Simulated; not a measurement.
# C4H5N: single points with varied inputs, part 2 of 2

Gaussian basis; the settings change from run to run. Earlier steps stand in the parts before.

### 6 revPBE/pcseg-2

Options: unrestricted orbitals, density fitting with def2-universal-jkfit, D4 dispersion.

Input file in.yaml:

```yaml
crystal:
  periodic: [false, false, false]
  atoms:
    - {symbol: C, position_ang: [-1.470463, 0.439653, -2.117052]}
    - {symbol: N, position_ang: [-0.902276, -0.530370, -1.526890]}
    - {symbol: C, position_ang: [-0.198610, -0.350654, -0.409643]}
    - {symbol: C, position_ang: [0.459948, -0.309787, 0.600479]}
    - {symbol: C, position_ang: [1.250203, -0.255285, 1.813313]}
    - {symbol: H, position_ang: [-1.423750, 1.471169, -1.757660]}
    - {symbol: H, position_ang: [-2.031289, 0.233208, -3.025185]}
    - {symbol: H, position_ang: [1.313088, 0.759137, 2.214888]}
    - {symbol: H, position_ang: [0.818362, -0.899111, 2.584574]}
    - {symbol: H, position_ang: [2.267886, -0.609159, 1.626277]}
basis:
  gaussian: {orbitals: pcseg-2, fitting: {mean_field: def2-universal-jkfit}}
magnetization: {spin_polarized: true, initial_magnetization: 0}
hamiltonian: {xc: {name: revPBE}, dispersion: d4}
```

On the command line:

```sh
> dft run in.yaml --threads 2 --pin off --events-out ev --progress --plain --max-ram 4352MiB
```

Log:

```text
Functional definition: revPBE
  name "revPBE"
  cite "Zhang & Yang, Phys. Rev. Lett. 80, 890 (1998) doi:10.1103/PhysRevLett.80.890"
  cite "Perdew, Burke & Ernzerhof, Phys. Rev. Lett. 77, 3865 (1996) doi:10.1103/PhysRevLett.77.3865"
  parameter kappa = 1.245
  parameter beta = 0.06672455060314922
  exchange = pbe_x(kappa = kappa, mu = beta*pi^2/3)
  correlation = pbe_c(beta = beta)
467 factors; integrals over basis functions are off by at most 1.0e0 eV
mean field evaluation 1: about -5704.7375 eV, gradient 5.1e1 eV
mean field evaluation 2: about -5682.5667 eV, gradient 7.7e1 eV
mean field evaluation 4: about -5717.0565 eV, gradient 9.9e0 eV
mean field evaluation 8: about -5717.5316 eV, gradient 1.9e-1 eV
mean field evaluation 16: about -5717.5297 eV, gradient 5.8e-5 eV
mean field -5717.52974792 eV, -210.1153427552 hartree, gradient 5.8e-5 eV, S^2 0.000000; 0 other end points of the search recorded, 0 dependent functions left out
reference -5717.52981263 eV, -210.1153451331 hartree; 18, 18 occupied and 202, 202 virtual orbitals, 467 factors
Total energy: -5718.08510265 eV, -210.1357516651 hartree
```

Wall time 9.5 s (2 threads of Intel Xeon at 2.50GHz, shared host).

⟨S²⟩ 0.000.

### 7 r2SCANh/def2-mTZVP

Set apart from the defaults: a grid of angular degree 47, D3(BJ) dispersion, high accuracy.

in.yaml, as its differences from that of step 6:

```diff
@@ -14,4 +14,4 @@
 basis:
-  gaussian: {orbitals: pcseg-2, fitting: {mean_field: def2-universal-jkfit}}
-magnetization: {spin_polarized: true, initial_magnetization: 0}
-hamiltonian: {xc: {name: revPBE}, dispersion: d4}
+  gaussian: {orbitals: def2-mTZVP, final_grid: {core_spheres: 20, valence_spheres: 16, degree: 47}}
+hamiltonian: {xc: {name: r2SCANh}, dispersion: d3bj}
+accuracy: high
```

The command is unchanged.

Log:

```text
Warning: the engine holds no damping parameters fitted to this dispersion correction and functional, so the run takes those fitted to r2scanh beside the three-body term, which d3bj leaves out (hamiltonian.dispersion, under Limitations)
Functional definition: r2SCANh
  name "r2SCANh"
  cite "Bursch, Neugebauer, Ehlert & Grimme, J. Chem. Phys. 156, 134105 (2022) doi:10.1063/5.0086040"
  cite "Furness, Kaplan, Ning, Perdew & Sun, J. Phys. Chem. Lett. 11, 8208 (2020) doi:10.1021/acs.jpclett.0c02405"
  cite "Furness, Kaplan, Ning, Perdew & Sun, J. Phys. Chem. Lett. 11, 9248 (2020) doi:10.1021/acs.jpclett.0c03077"
  parent r2scan
  parameter a = 0.1
  parameter k0 = 0.174
  parameter k1 = 0.065
  parameter a1 = 4.9479
  exchange = (1 - a)*r2scan_x(k0 = k0, k1 = k1, a1 = a1) + a*exact_x
  correlation = r2scan_c
2232 factors; integrals over basis functions are off by at most 2.2e-8 eV
mean field evaluation 1: about -5706.1756 eV, gradient 6.0e1 eV
mean field evaluation 2: about -5703.0764 eV, gradient 6.6e1 eV
mean field evaluation 4: about -5714.4534 eV, gradient 4.0e0 eV
mean field evaluation 8: about -5714.5984 eV, gradient 6.7e-1 eV
mean field evaluation 16: about -5714.5994 eV, gradient 1.2e-4 eV
mean field -5714.59944768 eV, -210.0076562076 hartree, gradient 8.6e-8 eV, S^2 0.000000; 0 other end points of the search recorded, 0 dependent functions left out
reference -5714.59944852 eV, -210.0076562385 hartree; 18, 18 occupied and 92, 92 virtual orbitals, 2232 factors
Total energy: -5714.64835836 eV, -210.0094536418 hartree
```

It took 12 s on 2 threads of Intel Xeon at 2.50GHz, shared host.

### 8 wPBEh/def2-TZVPD

Options: charge -1, multiplicity 2, the search for lower states set to light.

in.yaml, as its differences from that of step 7:

```diff
@@ -14,4 +14,7 @@
 basis:
-  gaussian: {orbitals: def2-mTZVP, final_grid: {core_spheres: 20, valence_spheres: 16, degree: 47}}
-hamiltonian: {xc: {name: r2SCANh}, dispersion: d3bj}
-accuracy: high
+  gaussian: {orbitals: def2-TZVPD}
+total_charge: -1
+magnetization: {spin_polarized: true, initial_magnetization: 1}
+hamiltonian: {xc: {name: wPBEh}}
+scf: {lower_state_search: light}
+output: {forces: true}
```

Launched as before.

Log:

```text
Functional definition: wPBEh
  name "wPBEh"
  cite "Heyd, Scuseria & Ernzerhof, J. Chem. Phys. 118, 8207 (2003) doi:10.1063/1.1564060"
  cite "Krukau, Vydrov, Izmaylov & Scuseria, J. Chem. Phys. 125, 224106 (2006) doi:10.1063/1.2404663"
  cite "Heyd & Scuseria, J. Chem. Phys. 120, 7274 (2004) doi:10.1063/1.1668634"
  cite "Ernzerhof & Perdew, J. Chem. Phys. 109, 3313 (1998) doi:10.1063/1.476928"
  cite "Perdew, Burke & Ernzerhof, Phys. Rev. Lett. 77, 3865 (1996) doi:10.1103/PhysRevLett.77.3865"
  parent pbe
  parameter a = 0.25
  parameter omega = 0.11/bohr
  exchange = wpbe_x - a*pbe_x_sr(omega) + a*exact_x_sr(omega)
  correlation = pbe_c
1130 factors; their error is unknown
146 factors; integrals over basis functions are off by at most 4.1e-7 eV
mean field evaluation 1: about -5706.0859 eV, gradient 3.5e1 eV
mean field evaluation 2: about -5697.6296 eV, gradient 4.8e1 eV
mean field evaluation 4: about -5711.7753 eV, gradient 6.8e0 eV
mean field evaluation 8: about -5712.0050 eV, gradient 2.6e-1 eV
mean field evaluation 16: about -5712.0065 eV, gradient 5.6e-3 eV
mean field evaluation 32: about -5711.9037 eV, gradient 9.2e-1 eV
mean field -5712.00649844 eV, -209.9123670807 hartree, gradient 8.3e-6 eV, S^2 0.756050; 4 other end points of the search recorded, 0 dependent functions left out
the calculation of the forces begins
reference -5712.00655142 eV, -209.9123690276 hartree; 19, 18 occupied and 211, 212 virtual orbitals, 1130 factors
Total energy: -5712.00655142 eV, -209.9123690276 hartree
Atom 0 at    -1.470463     0.439653    -2.117052 Å, force    -2.167436     3.415777    -2.330033 eV/Å
Atom 1 at    -0.902276    -0.530370    -1.526890 Å, force     3.062875    -3.233896     3.738134 eV/Å
Atom 2 at    -0.198610    -0.350654    -0.409643 Å, force    -1.870072    -0.665463    -3.023238 eV/Å
Atom 3 at     0.459948    -0.309787     0.600479 Å, force     0.969460     0.324684     1.574232 eV/Å
Atom 4 at     1.250203    -0.255285     1.813313 Å, force    -0.299674    -0.111807    -0.493052 eV/Å
Atom 5 at    -1.423750     1.471169    -1.757660 Å, force    -0.075531     0.116892    -0.082022 eV/Å
Atom 6 at    -2.031289     0.233208    -3.025185 Å, force    -0.084187     0.169386    -0.080208 eV/Å
Atom 7 at     1.313088     0.759137     2.214888 Å, force     0.069055     0.095752     0.135203 eV/Å
Atom 8 at     0.818362    -0.899111     2.584574 Å, force     0.056608    -0.082303     0.370078 eV/Å
Atom 9 at     2.267886    -0.609159     1.626277 Å, force     0.338904    -0.029023     0.190907 eV/Å
Dipole moment:     0.483567     0.053582     0.748416 e Å
```

It took 56 s on 2 threads of Intel Xeon at 2.50GHz, shared host; peak memory 0.76 GiB.

Largest force 5.815 eV/Å, ⟨S²⟩ 0.756.

### 9 SPW92/6-31G

Set apart from the defaults: high accuracy.

in.yaml, as its differences from that of step 8:

```diff
@@ -14,7 +14,4 @@
 basis:
-  gaussian: {orbitals: def2-TZVPD}
-total_charge: -1
-magnetization: {spin_polarized: true, initial_magnetization: 1}
-hamiltonian: {xc: {name: wPBEh}}
-scf: {lower_state_search: light}
-output: {forces: true}
+  gaussian: {orbitals: 6-31G}
+hamiltonian: {xc: {name: SPW92}}
+accuracy: high
```

Launched as before.

Log:

```text
Functional definition: SPW92
  name "SPW92"
  cite "Dirac, Proc. Camb. Phil. Soc. 26, 376 (1930) doi:10.1017/S0305004100016108"
  cite "Slater, Phys. Rev. 81, 385 (1951) doi:10.1103/PhysRev.81.385"
  cite "Perdew & Wang, Phys. Rev. B 45, 13244 (1992) doi:10.1103/PhysRevB.45.13244"
  exchange = slater_x
  correlation = pw_c
1407 factors; integrals over basis functions are off by at most 4.4e-9 eV
mean field evaluation 1: about -5655.0854 eV, gradient 5.5e1 eV
mean field evaluation 2: about -5646.6212 eV, gradient 7.8e1 eV
mean field evaluation 4: about -5663.2100 eV, gradient 5.3e0 eV
mean field evaluation 8: about -5663.2701 eV, gradient 3.6e-1 eV
mean field evaluation 16: about -5663.2705 eV, gradient 1.1e-6 eV
mean field -5663.27048894 eV, -208.1213517661 hartree, gradient 3.1e-8 eV, S^2 0.000000; 0 other end points of the search recorded, 0 dependent functions left out
reference -5663.27049133 eV, -208.1213518537 hartree; 18, 18 occupied and 37, 37 virtual orbitals, 1407 factors
Total energy: -5663.27049133 eV, -208.1213518537 hartree
```

Wall time 2.8 s (2 threads of Intel Xeon at 2.50GHz, shared host).

### 10 revPBE/def2-mTZVP

Set apart from the defaults: coordinates scaled by 1.25, a grid of angular degree 47, a point charge of 1.00 e beside it, D3(BJ) with three-body dispersion.

Input file in.yaml:

```yaml
crystal:
  periodic: [false, false, false]
  atoms:
    - {symbol: C, position_ang: [-1.838079, 0.549566, -2.646315]}
    - {symbol: N, position_ang: [-1.127844, -0.662962, -1.908613]}
    - {symbol: C, position_ang: [-0.248263, -0.438318, -0.512054]}
    - {symbol: C, position_ang: [0.574935, -0.387234, 0.750599]}
    - {symbol: C, position_ang: [1.562754, -0.319107, 2.266642]}
    - {symbol: H, position_ang: [-1.779688, 1.838961, -2.197075]}
    - {symbol: H, position_ang: [-2.539111, 0.291510, -3.781481]}
    - {symbol: H, position_ang: [1.641360, 0.948921, 2.768611]}
    - {symbol: H, position_ang: [1.022952, -1.123889, 3.230718]}
    - {symbol: H, position_ang: [2.834858, -0.761448, 2.032846]}
basis:
  gaussian: {orbitals: def2-mTZVP, final_grid: {core_spheres: 20, valence_spheres: 16, degree: 47}, point_charges: [{charge: 1.00, position_ang: [6.018, -0.580, -0.087]}]}
hamiltonian: {xc: {name: revPBE}, dispersion: d3bjatm}
```

Same command.

Log:

```text
Functional definition: revPBE
  name "revPBE"
  cite "Zhang & Yang, Phys. Rev. Lett. 80, 890 (1998) doi:10.1103/PhysRevLett.80.890"
  cite "Perdew, Burke & Ernzerhof, Phys. Rev. Lett. 77, 3865 (1996) doi:10.1103/PhysRevLett.77.3865"
  parameter kappa = 1.245
  parameter beta = 0.06672455060314922
  exchange = pbe_x(kappa = kappa, mu = beta*pi^2/3)
  correlation = pbe_c(beta = beta)
1094 factors; their error is unknown
mean field evaluation 1: about -5700.3891 eV, gradient 4.8e1 eV
mean field evaluation 2: about -5630.9263 eV, gradient 1.4e2 eV
mean field evaluation 4: about -5705.2027 eV, gradient 2.6e1 eV
mean field evaluation 8: about -5707.0923 eV, gradient 1.7e0 eV
mean field evaluation 16: about -5707.0722 eV, gradient 2.7e-3 eV
mean field -5707.07223834 eV, -209.7310363665 hartree, gradient 2.4e-5 eV, S^2 0.000000; 0 other end points of the search recorded, 0 dependent functions left out
reference -5707.07229659 eV, -209.7310385070 hartree; 18, 18 occupied and 92, 92 virtual orbitals, 1094 factors
Total energy: -5707.46374551 eV, -209.7454239895 hartree
```

Run time: 4 s. Hardware: 2 threads of Intel Xeon at 2.50GHz, shared host.

### 11 All runs side by side

```tsv
level	charge	multiplicity	geometry	functions	energy (eV)	time
B97M-V/6-31G	0	1	relaxed	55	-5714.845	7 s
wPBEh/cc-pVDZ	1	2	shaken	95	-5679.204	12 s
PBE0/def2-mTZVP	0	1	relaxed, point charge	110	-5711.655	13 s
r2SCAN/x2c-TZVPPall	0	1	relaxed	225	-5717.924	14 s
revPBE/pcseg-2	0	1	relaxed	220	-5718.085	9.5 s
r2SCANh/def2-mTZVP	0	1	relaxed	110	-5714.648	12 s
wPBEh/def2-TZVPD	-1	2	relaxed	230	-5712.007	56 s
SPW92/6-31G	0	1	relaxed	55	-5663.270	2.8 s
revPBE/def2-mTZVP	0	1	scaled, point charge	110	-5707.464	4 s
```

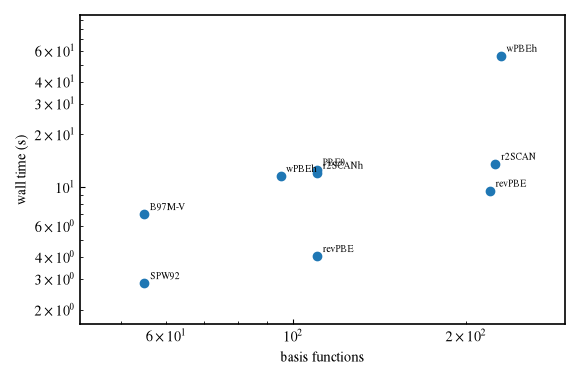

Wall time against the number of basis functions (shared host).

### 12 Summary of results

What follows sums up all 2 parts.

```
                                         quantity                   value
                                             runs                       9
                                         quickest      SPW92/6-31G, 2.8 s
                                          slowest  wPBEh/def2-TZVPD, 56 s
spread of total energies, same state and geometry                 54.8 eV
```

In words: Run time spans a factor of 20, from SPW92/6-31G to wPBEh/def2-TZVPD. The jobs differ in tasks and options as well as level. The totals spread over 55 eV; they can't be compared across methods or bases. At the PBE0-D4/def2-TZVP geometry and in the same state, runs without warnings or point charges leave forces up to 1.52 eV/Å (B97M-V/6-31G).
